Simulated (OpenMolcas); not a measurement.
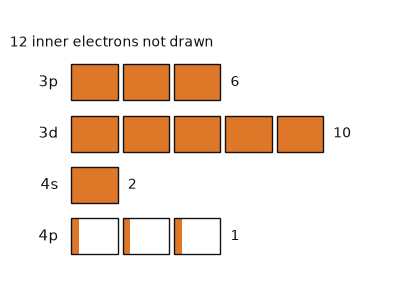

**Figure 1.** The outer shells of the leading configuration of the lowest level: a box for each of the 2l + 1 orbitals, shaded by the share of the shell that is filled, with the electron count at the right.

**Run report: Kr⁵⁺, multiconfigurational calculation**

- system: Kr⁵⁺.
- method: state-averaged MS-RASPT2, IPEA shift 0.25, imaginary shift 0.1 hartree, active space 3 electrons in the shells 4s 4p 4d; RAS3 4d with at most 2 electrons, basis ANO-R2, X2C scalar Hamiltonian, spin-orbit coupling by RASSI with atomic mean-field integrals (OpenMolcas)

### The input
```
&GATEWAY
Coord
1

Kr 0.0 0.0 0.0
Basis=ANO-R2
Group=XYZ
NoMove
AngMom=0.0 0.0 0.0
AMFI
&SEWARD
&RASSCF
FileOrb=start.orb
Symmetry=2
Spin=4
nActEl=3 0 0
Inactive=8 6
Ras2=1 3
CIRoot=1 1 1
SDav=1
CIMx=300
Iter=120 100
PrWF=0.3
OrbListing=Nothing
MaxOrb=0
Atom
>>> COPY $Project.JobIph JOBPRE
&RASSCF
FileOrb=start.orb
Symmetry=2
Spin=4
nActEl=3 0 2
Inactive=8 6
Ras2=1 3
Ras3=5 0
CIRoot=1 1 1
SDav=46
CIMx=300
Iter=120 100
PrWF=0.3
OrbListing=Nothing
MaxOrb=0
Thrs=2.0e-7 1.0e-1 5.0e-4
Atom
>>> COPY $Project.JobIph JOB001
&RASSCF
FileOrb=start.orb
Symmetry=2
Spin=2
nActEl=3 0 2
Inactive=8 6
Ras2=1 3
Ras3=5 0
CIRoot=11 11 1
SDav=116
CIMx=300
Iter=120 100
PrWF=0.3
OrbListing=Nothing
MaxOrb=0
Thrs=2.0e-7 1.0e-1 5.0e-4
Atom
>>> COPY $Project.JobIph JOB002
&RASSCF
FileOrb=start.orb
Symmetry=1
Spin=4
nActEl=3 0 2
Inactive=8 6
Ras2=1 3
Ras3=5 0
CIRoot=3 3 1
SDav=28
CIMx=300
Iter=120 100
PrWF=0.3
OrbListing=Nothing
MaxOrb=0
Thrs=2.0e-7 1.0e-1 5.0e-4
Atom
>>> COPY $Project.JobIph JOB003
&RASSCF
FileOrb=start.orb
Symmetry=1
Spin=2
nActEl=3 0 2
Inactive=8 6
Ras2=1 3
Ras3=5 0
CIRoot=9 9 1
SDav=84
CIMx=300
Iter=120 100
PrWF=0.3
OrbListing=Nothing
MaxOrb=0
Thrs=2.0e-7 1.0e-1 5.0e-4
Atom
>>> COPY $Project.JobIph JOB004
&RASSI
NrOfJobIphs=4 1 11 3 9
1
1 2 3 4 5 6 7 8 9 10 11
1 2 3
1 2 3 4 5 6 7 8 9
IphNames
JOB001
JOB002
JOB003
JOB004
EJob
SpinOrbit
DIPRint=1.0
SOCoupling=1000.0
Subsets=2
MEES
Property=10
'ANGMOM' 1 'ANGMOM' 2 'ANGMOM' 3 'MLTPL  1' 1 'MLTPL  1' 2 'MLTPL  1' 3
'AMFI' 1 'AMFI' 2 'AMFI' 3 'MLTPL  2' 6
SOProperty=3
'ANGMOM' 1 'ANGMOM' 2 'ANGMOM' 3
>>> COPY JOB001 $Project.JobIph
&CASPT2
Multistate=1 1
Frozen=8 6
IPEA=0.25
Imaginary=0.1
MaxIter=60
WThr=0.0 0.3 0.05
PrWF=0.5
NoMix
>>> COPY JOB002 $Project.JobIph
&CASPT2
Multistate=11 1 2 3 4 5 6 7 8 9 10 11
Frozen=8 6
IPEA=0.25
Imaginary=0.1
MaxIter=60
WThr=0.0 0.3 0.05
PrWF=0.5
NoMix
>>> COPY JOB003 $Project.JobIph
&CASPT2
Multistate=3 1 2 3
Frozen=8 6
IPEA=0.25
Imaginary=0.1
MaxIter=60
WThr=0.0 0.3 0.05
PrWF=0.5
NoMix
>>> COPY JOB004 $Project.JobIph
&CASPT2
Multistate=9 1 2 3 4 5 6 7 8 9
Frozen=8 6
IPEA=0.25
Imaginary=0.1
MaxIter=60
WThr=0.0 0.3 0.05
PrWF=0.5
NoMix
```

The file start.orb holds starting orbitals from an earlier step. A driver script formed the levels outside the program, from RASSI's spin-orbit matrix and the CASPT2 energies (for multi-state variants, the effective Hamiltonian), averaged over the components of each term or state. The log and the time are those of the CASPT2 step.

Hardware: 1 CPU thread, shared host.

### Output (extracts)
```
--- CASPT2 ---
Orbital specifications:
      -----------------------

      Symmetry species                           1   2
                                                ag  au
      Frozen orbitals                            8   6
      Inactive orbitals                          0   0
      Active orbitals                            6   3
      Secondary orbitals                        21  27
      Deleted orbitals                           0   0
      Number of basis functions                 35  36
Type of calculation                        SS-CASPT2
      Fock operator                              state-specific
      IPEA shift                                 0.25
      Real shift                                 0.00
      Imaginary shift                            0.10
      The input orbitals will be transformed to quasi-canonical
Reference energy:       -2780.2857192405
      E2 (Non-variational):      -0.0038308393
      Shift correction:          -0.0000015620
      E2 (Variational):          -0.0038324013
      Total energy:           -2780.2895516418
      Residual norm:              0.0000003008
      Reference weight:           0.99927
      Contributions to the CASPT2 correlation energy
      Active & Virtual Only:         -0.0038308393
      One Inactive Excited:           0.0000000000
      Two Inactive Excited:           0.0000000000
::    CASPT2 Root  1     Total energy:  -2780.28955164
--- CASPT2 ---
Orbital specifications:
      -----------------------

      Symmetry species                           1   2
                                                ag  au
      Frozen orbitals                            8   6
      Inactive orbitals                          0   0
      Active orbitals                            6   3
      Secondary orbitals                        21  27
      Deleted orbitals                           0   0
      Number of basis functions                 35  36
Type of calculation                        MS-CASPT2
      Fock operator                              state-specific
      IPEA shift                                 0.25
      Real shift                                 0.00
      Imaginary shift                            0.10
      The input orbitals will be transformed to quasi-canonical
Reference energy:       -2781.5216293784
      E2 (Non-variational):      -0.0103040827
      Shift correction:          -0.0000044297
      E2 (Variational):          -0.0103085124
      Total energy:           -2781.5319378908
      Residual norm:              0.0000002939
      Reference weight:           0.99801
      Contributions to the CASPT2 correlation energy
      Active & Virtual Only:         -0.0103040827
      One Inactive Excited:           0.0000000000
      Two Inactive Excited:           0.0000000000
Reference energy:       -2781.5216293784
      E2 (Non-variational):      -0.0103042058
      Shift correction:          -0.0000044298
      E2 (Variational):          -0.0103086356
      Total energy:           -2781.5319380140
      Residual norm:              0.0000002939
      Reference weight:           0.99801
      Contributions to the CASPT2 correlation energy
      Active & Virtual Only:         -0.0103042058
      One Inactive Excited:           0.0000000000
      Two Inactive Excited:           0.0000000000
::    CASPT2 Root  1     Total energy:  -2781.53193789
::    CASPT2 Root  2     Total energy:  -2781.53193801
::    CASPT2 Root  3     Total energy:  -2781.53193885
::    CASPT2 Root  4     Total energy:  -2780.31110684
::    CASPT2 Root  5     Total energy:  -2780.31110640
::    CASPT2 Root  6     Total energy:  -2780.31110669
::    CASPT2 Root  7     Total energy:  -2780.31110674
::    CASPT2 Root  8     Total energy:  -2780.31110644
::    CASPT2 Root  9     Total energy:  -2780.18405558
::    CASPT2 Root 10     Total energy:  -2780.18405129
::    CASPT2 Root 11     Total energy:  -2780.18405317
::    MS-CASPT2 Root  1     Total energy:  -2781.53197859
::    MS-CASPT2 Root  2     Total energy:  -2781.53197776
::    MS-CASPT2 Root  3     Total energy:  -2781.53197764
::    MS-CASPT2 Root  4     Total energy:  -2780.31110790
::    MS-CASPT2 Root  5     Total energy:  -2780.31110726
::    MS-CASPT2 Root  6     Total energy:  -2780.31110653
::    MS-CASPT2 Root  7     Total energy:  -2780.31110582
::    MS-CASPT2 Root  8     Total energy:  -2780.31110559
::    MS-CASPT2 Root  9     Total energy:  -2780.18401583
::    MS-CASPT2 Root 10     Total energy:  -2780.18401343
::    MS-CASPT2 Root 11     Total energy:  -2780.18401155
--- CASPT2 ---
Orbital specifications:
      -----------------------

      Symmetry species                           1   2
                                                ag  au
      Frozen orbitals                            8   6
      Inactive orbitals                          0   0
      Active orbitals                            6   3
      Secondary orbitals                        21  27
      Deleted orbitals                           0   0
      Number of basis functions                 35  36
Type of calculation                        MS-CASPT2
      Fock operator                              state-specific
      IPEA shift                                 0.25
      Real shift                                 0.00
      Imaginary shift                            0.10
      The input orbitals will be transformed to quasi-canonical
Reference energy:       -2781.0546121887
      E2 (Non-variational):      -0.0033787762
      Shift correction:          -0.0000014517
      E2 (Variational):          -0.0033802279
      Total energy:           -2781.0579924165
      Residual norm:              0.0000003971
      Reference weight:           0.99934
      Contributions to the CASPT2 correlation energy
      Active & Virtual Only:         -0.0033787762
      One Inactive Excited:           0.0000000000
      Two Inactive Excited:           0.0000000000
Reference energy:       -2781.0546121887
      E2 (Non-variational):      -0.0033787765
      Shift correction:          -0.0000014517
      E2 (Variational):          -0.0033802282
      Total energy:           -2781.0579924168
      Residual norm:              0.0000003972
      Reference weight:           0.99934
      Contributions to the CASPT2 correlation energy
      Active & Virtual Only:         -0.0033787765
      One Inactive Excited:           0.0000000000
      Two Inactive Excited:           0.0000000000
::    CASPT2 Root  1     Total energy:  -2781.05799242
::    CASPT2 Root  2     Total energy:  -2781.05799242
::    CASPT2 Root  3     Total energy:  -2781.05799242
::    MS-CASPT2 Root  1     Total energy:  -2781.05799242
::    MS-CASPT2 Root  2     Total energy:  -2781.05799242
::    MS-CASPT2 Root  3     Total energy:  -2781.05799242
--- CASPT2 ---
Orbital specifications:
      -----------------------

      Symmetry species                           1   2
                                                ag  au
      Frozen orbitals                            8   6
      Inactive orbitals                          0   0
      Active orbitals                            6   3
      Secondary orbitals                        21  27
      Deleted orbitals                           0   0
      Number of basis functions                 35  36
Type of calculation                        MS-CASPT2
      Fock operator                              state-specific
      IPEA shift                                 0.25
      Real shift                                 0.00
      Imaginary shift                            0.10
      The input orbitals will be transformed to quasi-canonical
Reference energy:       -2780.9067937088
      E2 (Non-variational):      -0.0135911266
      Shift correction:          -0.0000175048
      E2 (Variational):          -0.0136086315
      Total energy:           -2780.9204023403
      Residual norm:              0.0000001536
      Reference weight:           0.99567
      Contributions to the CASPT2 correlation energy
      Active & Virtual Only:         -0.0135911266
      One Inactive Excited:           0.0000000000
      Two Inactive Excited:           0.0000000000
Reference energy:       -2780.9067937088
      E2 (Non-variational):      -0.0135940234
      Shift correction:          -0.0000175616
      E2 (Variational):          -0.0136115849
      Total energy:           -2780.9204052937
      Residual norm:              0.0000001537
      Reference weight:           0.99566
      Contributions to the CASPT2 correlation energy
      Active & Virtual Only:         -0.0135940234
      One Inactive Excited:           0.0000000000
      Two Inactive Excited:           0.0000000000
::    CASPT2 Root  1     Total energy:  -2780.92040234
::    CASPT2 Root  2     Total energy:  -2780.92040529
::    CASPT2 Root  3     Total energy:  -2780.92040524
::    CASPT2 Root  4     Total energy:  -2780.92040249
::    CASPT2 Root  5     Total energy:  -2780.92040330
::    CASPT2 Root  6     Total energy:  -2780.77682611
::    CASPT2 Root  7     Total energy:  -2780.71666146
::    CASPT2 Root  8     Total energy:  -2780.71666145
::    CASPT2 Root  9     Total energy:  -2780.71666143
::    MS-CASPT2 Root  1     Total energy:  -2780.92040912
::    MS-CASPT2 Root  2     Total energy:  -2780.92040636
::    MS-CASPT2 Root  3     Total energy:  -2780.92040533
::    MS-CASPT2 Root  4     Total energy:  -2780.92040324
::    MS-CASPT2 Root  5     Total energy:  -2780.92039465
::    MS-CASPT2 Root  6     Total energy:  -2780.77682608
::    MS-CASPT2 Root  7     Total energy:  -2780.71666146
::    MS-CASPT2 Root  8     Total energy:  -2780.71666145
::    MS-CASPT2 Root  9     Total energy:  -2780.71666143
```

### Spin-orbit levels, grouped by J and assigned

```csv
Configuration,Level,E (cm⁻¹),LS purity (%),Landé g
4s² 4p,²P°₁/₂,0,100,0.666
4s² 4p,²P°₃/₂,"7,383",100,1.334
4s 4p²,⁴P₁/₂,"104,200",99,2.665
4s 4p²,⁴P₃/₂,"107,200",100,1.733
4s 4p²,⁴P₅/₂,"111,100",99,1.596
4s 4p²,²D₃/₂,"138,900",99,0.803
4s 4p²,²D₅/₂,"139,600",99,1.206
4s 4p²,²S₁/₂,"169,800",88,1.859
4s 4p²,²P₁/₂,"182,000",89,0.816
4s 4p²,²P₃/₂,"185,700",100,1.332
```

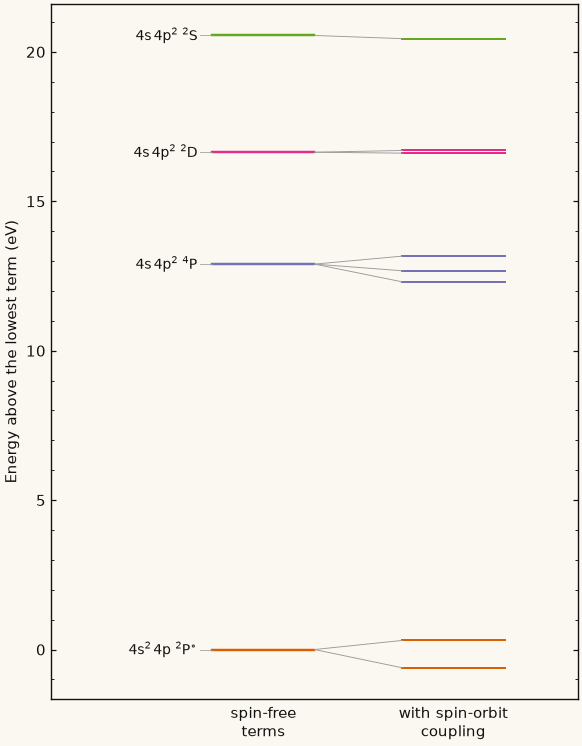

**Figure 2.** Terms of Kr⁵⁺ without and with spin-orbit coupling; the J values are left off. 4s² 4p ²P° (at 0) splits over 0.915 eV into J = 1/2, 3/2 from the bottom up (normal); 4s 4p² ⁴P (at 12.9 eV) splits over 0.860 eV into J = 1/2, 3/2, 5/2 from the bottom up (normal); 4s 4p² ²D (at 16.6 eV) splits over 0.0890 eV into J = 3/2, 5/2 from the bottom up (normal); 4s 4p² ²S (at 20.5 eV) gives the one level J = 1/2. The ground level lies 0.611 eV below the lowest term.

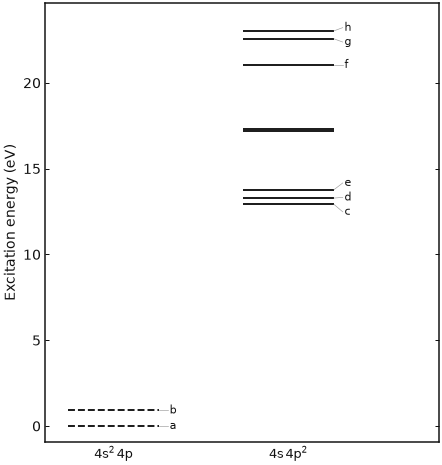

**Figure 3.** The lowest computed levels of Kr⁵⁺ (krypton, Z = 36), 8 of them lettered. a: 4s² 4p ²P°₁/₂ at 0; b: 4s² 4p ²P°₃/₂ at 0.915 eV; c: 4s 4p² ⁴P₁/₂ at 12.9 eV; d: 4s 4p² ⁴P₃/₂ at 13.3 eV; e: 4s 4p² ⁴P₅/₂ at 13.8 eV; f: 4s 4p² ²S₁/₂ at 21.1 eV; g: 4s 4p² ²P₁/₂ at 22.6 eV; h: 4s 4p² ²P₃/₂ at 23.0 eV.

### Key numbers

| quantity | value |
| --- | --- |
| outcome | converged |
| lowest level | 4s² 4p ²P°₁/₂ |
| first excited level | 4s² 4p ²P°₃/₂, 7,383 cm⁻¹ (measured: 8,110) |
| energy of the lowest spin-free term | −2781.53198 hartree |
| energy of the lowest spin-orbit level | −2781.55441 hartree |
| CASPT2 correlation energy | −0.0103 hartree |
| largest spread among components of a term | 3.2 cm⁻¹ |
| lowest reference weight | 0.995 |
| wall time | 7.9 s |

### Notes

Limits: extra active shells serve correlation only, their own levels not computed; only configurations of the active space are included.
